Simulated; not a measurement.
SrThF6: geometry relaxation (part 1 of 2)

The run: geometry relaxation of SrThF6 (8 atoms in the cell). Method and program: DFT r2SCAN + D3(BJ) with three-body term, scalar-relativistic, plane waves, PAW, no spin polarisation.

The structure derives from a Materials Project entry. It belongs to a series of runs on one base structure; here: volume × 1.04.

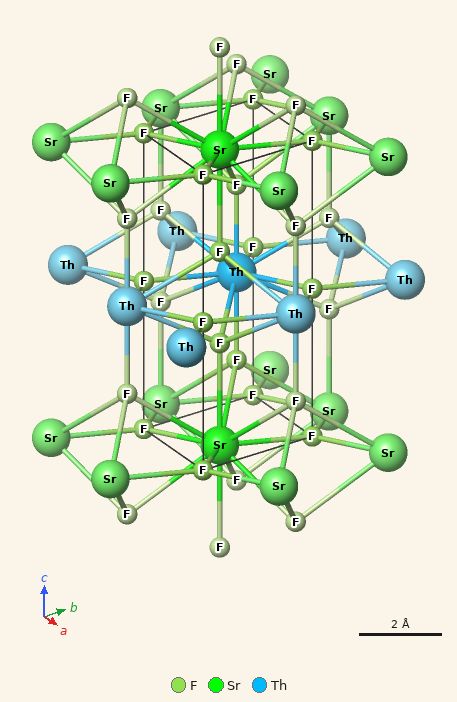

**Figure 1.** The input geometry (ball-and-stick view of the cell of the calculation, seen slightly off an axis; neighbours outside the cell are drawn fainter).

Input file:
```yaml
crystal:
  lattice:
    - [4.1878294262, 0.0, 0.0]
    - [-2.0939147131, 3.6267666698, 0.0]
    - [0.0, 0.0, 7.4946456771]
  atoms:
    - { symbol: F, position: [0.0, 0.0, 0.0] }
    - { symbol: F, position: [0.0, 0.0, 0.5] }
    - { symbol: F, position: [0.6666666667, 0.3333333333, 0.3454473299] }
    - { symbol: F, position: [0.3333333333, 0.6666666667, 0.7961652866] }
    - { symbol: F, position: [0.3333333333, 0.6666666667, 0.2038347134] }
    - { symbol: F, position: [0.6666666667, 0.3333333333, 0.6545526701] }
    - { symbol: Sr, position: [0.6666666667, 0.3333333333, 0.0] }
    - { symbol: Th, position: [0.3333333333, 0.6666666667, 0.5] }
basis:
  ecutwfc: 500
  ecutrho_ratio: 4
kpoints:
  mp_grid: { grid: [6, 6, 4] }
hamiltonian:
  xc: r2scan
  dispersion: d3bjatm
scf:
  occupations: { method: gaussian, width: 0.05 }
output:
  forces: true
  stress: true
  eigenvalues: true
relax:
  f_tol: 0.01
  max_steps: 40
  cell: { stress_tol: 0.1, fix: [volume] }
```

Machine: 8 threads of Arm Neoverse V2, 24 GiB of memory available, shared host.

Command:
```bash
dft run input.yaml --threads 8 --pin off --max-ram 12288MiB --backend cpu --events-out ev --progress --plain --runs-dir out
```

The program's output:
```
Engine: dft, aarch64-unknown-linux-gnu
Pseudopotentials: kind: paw
Pseudopotential: F, paw, valence charge 7, recommended cutoff 500 eV (meta_gga), F.paw
Pseudopotential: Sr, paw, valence charge 10, recommended cutoff 500 eV (meta_gga), Sr.paw
Pseudopotential: Th, paw, valence charge 12, recommended cutoff 500 eV (meta_gga), Th.paw
Functional definition: r2SCAN
  parameter k0 = 0.174
  parameter k1 = 0.065
  parameter a1 = 4.9479
  exchange = r2scan_x(k0 = k0, k1 = k1, a1 = a1)
  correlation = r2scan_c
Crystal: 8 atoms, lattice volume = 113.831 Å³
Basis set: ecut = 500 eV, 2913 PW (Γ), exchange–correlation on 128×128×240 points (64 copies of the dense FFT grid, shifted against one another)
Bands: 40, of which v1, the nominal top of the filled ones, is band 32 counted from 1 (31 counted from 0)
Symmetry: 12 space group operations
Space group: P-6m2 (ITA 187), of the structure as read, at distance tolerance 4.8e-5 Å
k-points: 21 of 144 (time reversal used)
Non-local potential: F, projectors of the file, l = 0: 2, l = 1: 2, l = 2: 1
Non-local potential: Sr, projectors of the file, l = 0: 3, l = 1: 2, l = 2: 2
Non-local potential: Th, projectors of the file, l = 0: 3, l = 1: 2, l = 2: 2, l = 3: 3
PAW form: soft (Blöchl's): semilocal exchange-correlation on the pseudo side does not see the compensation charge
PAW frozen core: F, regenerated for the run's functional (the file was generated under x = pbe(κ = 0.804, μ = 0.2195149727645171), c = pbe(β = 0.06672455060314922))
PAW frozen core: Sr, regenerated for the run's functional (the file was generated under x = pbe(κ = 0.804, μ = 0.2195149727645171), c = pbe(β = 0.06672455060314922))
PAW frozen core: Th, regenerated for the run's functional (the file was generated under x = pbe(κ = 0.804, μ = 0.2195149727645171), c = pbe(β = 0.06672455060314922))
PAW one-centre angular grid: F, 302 points (default); XC on 160 Gauss nodes
PAW one-centre angular grid: Sr, 302 points (default); XC on 160 Gauss nodes
PAW one-centre angular grid: Th, 974 points (default); XC on 160 Gauss nodes
Initial density: superposition of atomic densities (neutral atoms: chi_scale 0, normalization atom), corrected by the library's trained network
Initial wavefunctions: pseudopotential atomic-orbital guess
Functional: x = r2scan, c = r2scan; τ floored in thin density (d = 2e-4 eV/Å³)
SCF iter   1: F=—  HF=-21675.755056 eV  |F-HF|=—  |Δ(HF+E_count)|=         —  Δρ=1.16e-2  dr2=1.97e-1  dr2_τ=2.20e-1  ethr=1.77e-3  ⟨swp⟩=7.9  Hψ=3875  notcnv=0
preconditioner: auto → Resta (q_TF=auto, 2.479 Å⁻¹)  ε∞=4.1  [insulator: Δε(μ)=6.441 eV  Ē_g=15.335 eV  σ=0.050 eV  W_gap=1.00  n_scr=34 (ndim 8)  ℏωp=27.0 eV  f_vac=0.065  D(μ)=0.00/eV (n_scr^D=0)  ε∞_Penn≈4.1]
SCF iter   2: F=—  HF=-21675.875996 eV  |F-HF|=—  |Δ(HF+E_count)|=   1.21e-1  Δρ=4.88e-3  dr2=2.07e-2  dr2_τ=3.75e-3  ethr=3.08e-4  ⟨swp⟩=2.2  Hψ=1657  notcnv=0  defer=22
SCF iter   3: F=—  HF=-21675.871335 eV  |F-HF|=—  |Δ(HF+E_count)|=   4.66e-3  Δρ=1.84e-3  dr2=3.59e-3  dr2_τ=3.75e-4  ethr=3.23e-5  ⟨swp⟩=2.0  Hψ=1636  notcnv=0  defer=22
SCF iter   4: F=—  HF=-21675.870473 eV  |F-HF|=—  |Δ(HF+E_count)|=   8.62e-4  Δρ=4.25e-4  dr2=1.66e-4  dr2_τ=1.45e-5  ethr=5.61e-6  ⟨swp⟩=2.0  Hψ=1635  notcnv=0  defer=22
SCF iter   5: F=—  HF=-21675.870502 eV  |F-HF|=—  |Δ(HF+E_count)|=   2.94e-5  Δρ=2.28e-4  dr2=3.74e-5  dr2_τ=3.73e-6  ethr=2.59e-7  ⟨swp⟩=2.0  Hψ=1490  notcnv=0  defer=22
SCF iter   6: F=—  HF=-21675.870495 eV  |F-HF|=—  |Δ(HF+E_count)|=   7.46e-6  Δρ=5.79e-5  dr2=3.23e-6  dr2_τ=2.98e-7  ethr=5.84e-8  ⟨swp⟩=2.0  Hψ=1448  notcnv=0  defer=22
SCF iter   7: F=—  HF=-21675.870496 eV  |F-HF|=—  |Δ(HF+E_count)|=   1.24e-6  Δρ=1.53e-5  dr2=3.38e-7  dr2_τ=1.73e-8  ethr=5.04e-9  ⟨swp⟩=2.0  Hψ=1448  notcnv=0  defer=22
SCF iter   8: F=-21675.870496 eV  HF=-21675.870496 eV  |F-HF|=2.74e-9  |Δ(HF+E_count)|=   9.10e-8  Δρ=5.00e-6  dr2=2.27e-8  dr2_τ=1.90e-9  ethr=1.56e-10  ⟨swp⟩=11.5  Hψ=4130  notcnv=0
SCF 1 converged in 8 iterations: F = -21675.870496 eV  dr2 = 2.27e-8
  greatest PAW one-centre occupation: 0.988 electrons in one spin orbital (limit 2), on the Sr atom at site 6 (counted from 0), in its partial waves of l = 0
relax step   1: F+E_penalty+E_count = -21675.87049604 eV  Δ(F+E_penalty+E_count) = +0.000e0 eV  max|allowed force component| = 2.237e-1 eV/Å  Δτ_max = 0.0000 Å  P = -3.935 GPa  Ω = 113.831 Å³  fix = [volume]  reactions: volume -3.935 GPa  (8 SCF iters, dr2 threshold 1.00e-7 eV, accepted)
Initial density: handed on by an earlier stage of this run
Initial wavefunctions: those handed on with the density
iter 1 solved again at ethr=1.47e-5 eV; its pass at ethr=3.10e-3 eV (dr2=9.44e-3 eV) is discarded
SCF iter   1: F=—  HF=-21675.817821 eV  |F-HF|=—  |Δ(HF+E_count)|=         —  Δρ=3.15e-3  dr2=9.34e-3  dr2_τ=1.88e-1  ethr=1.47e-5  ⟨swp⟩=1.2  Hψ=4053  notcnv=0
preconditioner: auto → Resta (q_TF=auto, 2.479 Å⁻¹)  ε∞=4.3  [insulator: Δε(μ)=5.905 eV  Ē_g=14.918 eV  σ=0.050 eV  W_gap=1.00  n_scr=34 (ndim 8)  ℏωp=27.0 eV  f_vac=0.068  D(μ)=0.00/eV (n_scr^D=0)  ε∞_Penn≈4.3]
SCF iter   2: F=—  HF=-21675.870772 eV  |F-HF|=—  |Δ(HF+E_count)|=   5.30e-2  Δρ=1.31e-3  dr2=1.34e-3  dr2_τ=2.11e-4  ethr=1.46e-5  ⟨swp⟩=2.0  Hψ=1617  notcnv=0
SCF iter   3: F=—  HF=-21675.870640 eV  |F-HF|=—  |Δ(HF+E_count)|=   1.32e-4  Δρ=4.48e-4  dr2=3.01e-4  dr2_τ=2.22e-5  ethr=2.10e-6  ⟨swp⟩=2.4  Hψ=1304  notcnv=0
SCF iter   4: F=—  HF=-21675.870577 eV  |F-HF|=—  |Δ(HF+E_count)|=   6.24e-5  Δρ=1.21e-4  dr2=3.82e-5  dr2_τ=1.67e-6  ethr=4.70e-7  ⟨swp⟩=2.0  Hψ=1155  notcnv=0
SCF iter   5: F=—  HF=-21675.870565 eV  |F-HF|=—  |Δ(HF+E_count)|=   1.25e-5  Δρ=6.98e-5  dr2=5.32e-6  dr2_τ=5.29e-7  ethr=5.98e-8  ⟨swp⟩=2.0  Hψ=1156  notcnv=0
SCF iter   6: F=-21675.870564 eV  HF=-21675.870564 eV  |F-HF|=1.81e-7  |Δ(HF+E_count)|=   3.31e-7  Δρ=2.85e-5  dr2=5.30e-7  dr2_τ=5.84e-8  ethr=1.25e-9  ⟨swp⟩=5.5  Hψ=4377  notcnv=0
SCF 2 converged in 6 iterations: F = -21675.870564 eV  dr2 = 5.30e-7
relax step   2: F+E_penalty+E_count = -21675.87056416 eV  Δ(F+E_penalty+E_count) = -6.812e-5 eV  max|allowed force component| = 2.261e-1 eV/Å  Δτ_max = 0.0359 Å  P = -2.727 GPa  Ω = 113.831 Å³  energy of the carried Pulay correction = +3.007e-17 eV  fix = [volume]  reactions: volume -2.727 GPa  (6 SCF iters, dr2 threshold 8.00e-7 eV, accepted)
iter 1 solved again at ethr=3.67e-6 eV; its pass at ethr=3.10e-3 eV (dr2=2.35e-3 eV) is discarded
SCF iter   1: F=—  HF=-21675.873218 eV  |F-HF|=—  |Δ(HF+E_count)|=         —  Δρ=1.55e-3  dr2=2.22e-3  dr2_τ=4.67e-2  ethr=3.67e-6  ⟨swp⟩=2.1  Hψ=3972  notcnv=0
preconditioner: auto → Resta (q_TF=auto, 2.479 Å⁻¹)  ε∞=4.3  [insulator: Δε(μ)=5.964 eV  Ē_g=14.939 eV  σ=0.050 eV  W_gap=1.00  n_scr=34 (ndim 8)  ℏωp=27.0 eV  f_vac=0.068  D(μ)=0.00/eV (n_scr^D=0)  ε∞_Penn≈4.3]
SCF iter   2: F=—  HF=-21675.874764 eV  |F-HF|=—  |Δ(HF+E_count)|=   1.55e-3  Δρ=7.59e-4  dr2=4.12e-4  dr2_τ=7.32e-5  ethr=3.47e-6  ⟨swp⟩=2.0  Hψ=1614  notcnv=0
SCF iter   3: F=—  HF=-21675.874697 eV  |F-HF|=—  |Δ(HF+E_count)|=   6.63e-5  Δρ=2.77e-4  dr2=1.23e-4  dr2_τ=9.86e-6  ethr=6.44e-7  ⟨swp⟩=2.0  Hψ=1384  notcnv=0
SCF iter   4: F=—  HF=-21675.874672 eV  |F-HF|=—  |Δ(HF+E_count)|=   2.49e-5  Δρ=7.76e-5  dr2=1.53e-5  dr2_τ=6.08e-7  ethr=1.92e-7  ⟨swp⟩=2.2  Hψ=1192  notcnv=0
SCF iter   5: F=—  HF=-21675.874668 eV  |F-HF|=—  |Δ(HF+E_count)|=   4.40e-6  Δρ=4.00e-5  dr2=1.40e-6  dr2_τ=1.88e-7  ethr=2.39e-8  ⟨swp⟩=2.0  Hψ=1155  notcnv=0
SCF iter   6: F=-21675.874668 eV  HF=-21675.874668 eV  |F-HF|=2.80e-7  |Δ(HF+E_count)|=   7.46e-8  Δρ=2.40e-5  dr2=4.10e-7  dr2_τ=4.47e-8  ethr=1.25e-9  ⟨swp⟩=7.0  Hψ=3934  notcnv=0
SCF 3 converged in 6 iterations: F = -21675.874668 eV  dr2 = 4.10e-7
relax step   3: F+E_penalty+E_count = -21675.87466786 eV  Δ(F+E_penalty+E_count) = -4.104e-3 eV  max|allowed force component| = 6.177e-3 eV/Å  Δτ_max = 0.0174 Å  P = -3.347 GPa  Ω = 113.831 Å³  energy of the carried Pulay correction = -4.510e-17 eV  fix = [volume]  reactions: volume -3.347 GPa  (6 SCF iters, dr2 threshold 8.00e-7 eV, accepted)
Initial wavefunctions: pseudopotential atomic-orbital guess (no wavefunctions were taken with the density)
iter 1 solved again at ethr=1.17e-7 eV; its pass at ethr=3.10e-3 eV (dr2=7.49e-5 eV) is discarded
SCF iter   1: F=—  HF=-21675.874701 eV  |F-HF|=—  |Δ(HF+E_count)|=         —  Δρ=2.65e-5  dr2=4.08e-7  dr2_τ=1.39e-7  ethr=1.17e-7  ⟨swp⟩=4.0  Hψ=6634  notcnv=0
preconditioner: auto → Resta (q_TF=auto, 2.479 Å⁻¹)  ε∞=4.3  [insulator: Δε(μ)=5.886 eV  Ē_g=14.898 eV  σ=0.050 eV  W_gap=1.00  n_scr=34 (ndim 8)  ℏωp=27.0 eV  f_vac=0.068  D(μ)=0.00/eV (n_scr^D=0)  ε∞_Penn≈4.3]
SCF iter   2: F=—  HF=-21675.874689 eV  |F-HF|=—  |Δ(HF+E_count)|=   1.25e-5  Δρ=9.11e-6  dr2=4.29e-8  dr2_τ=1.82e-8  ethr=6.38e-10  ⟨swp⟩=2.1  Hψ=1505  notcnv=0
SCF iter   3: F=—  HF=-21675.874689 eV  |F-HF|=—  |Δ(HF+E_count)|=   2.56e-8  Δρ=4.76e-6  dr2=1.58e-8  dr2_τ=3.84e-9  ethr=6.70e-11  ⟨swp⟩=2.1  Hψ=1247  notcnv=0
SCF iter   4: F=—  HF=-21675.874689 eV  |F-HF|=—  |Δ(HF+E_count)|=   1.40e-8  Δρ=1.73e-6  dr2=2.34e-9  dr2_τ=2.60e-10  ethr=2.47e-11  ⟨swp⟩=2.0  Hψ=1430  notcnv=0
SCF iter   5: F=-21675.874689 eV  HF=-21675.874689 eV  |F-HF|=7.64e-11  |Δ(HF+E_count)|=  9.82e-11  Δρ=5.43e-7  dr2=1.66e-10  dr2_τ=4.31e-11  ethr=1.00e-12  ⟨swp⟩=5.2  Hψ=4318  notcnv=0
SCF 4 converged in 5 iterations: F = -21675.874689 eV  dr2 = 1.66e-10
relax step   4: F+E_penalty+E_count = -21675.87468880 eV  Δ(F+E_penalty+E_count) = -2.093e-5 eV  max|allowed force component| = 6.177e-3 eV/Å  Δτ_max = 0.0000 Å  P = -3.346 GPa  Ω = 113.831 Å³  fix = [volume]  reactions: volume -3.346 GPa  stress off target by 3.63e-2 GPa on what of the cell is left free  SCF on the basis re-selected at this cell (its energy is not comparable with the rows above)  (5 SCF iters)
```

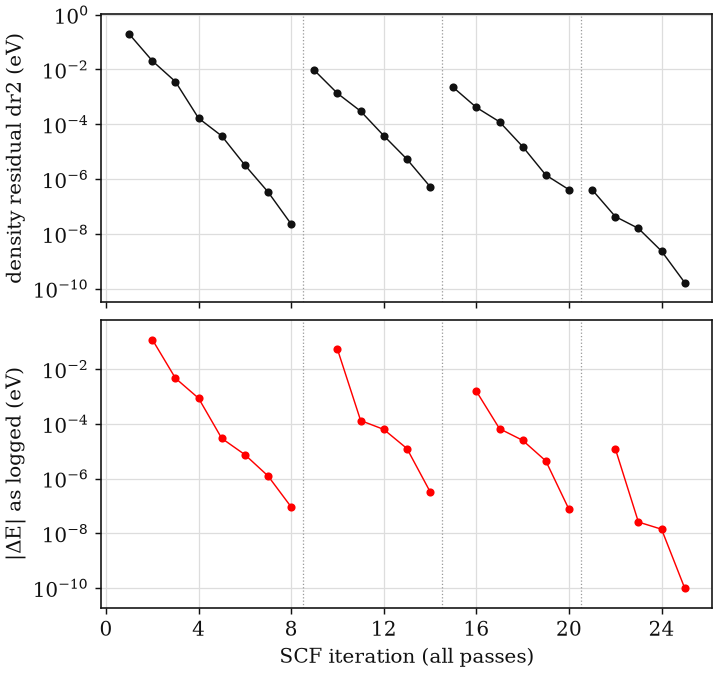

**Figure 2.** Convergence of the self-consistent field: density residual dr2 and size of the energy change against the SCF iteration. The dotted lines part the SCF passes of the relaxation: geometry steps, rejected trials and re-solves on a re-selected basis. The passes take 8, 6, 6 and 5 iterations.

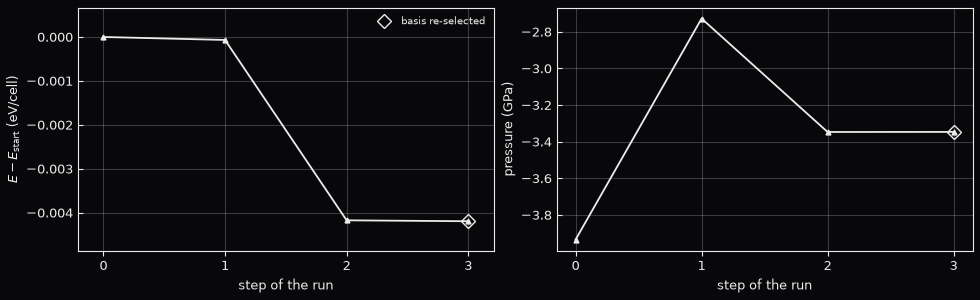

**Figure 3.** Progress of the relaxation, step by step (the first geometry is step 0 here and step 1 in the log).

Run time: the run behind this (8 atoms in its input) needed 11 s of wall time on 8 threads of Arm Neoverse V2. The machine was shared with other jobs. The program was a development build.
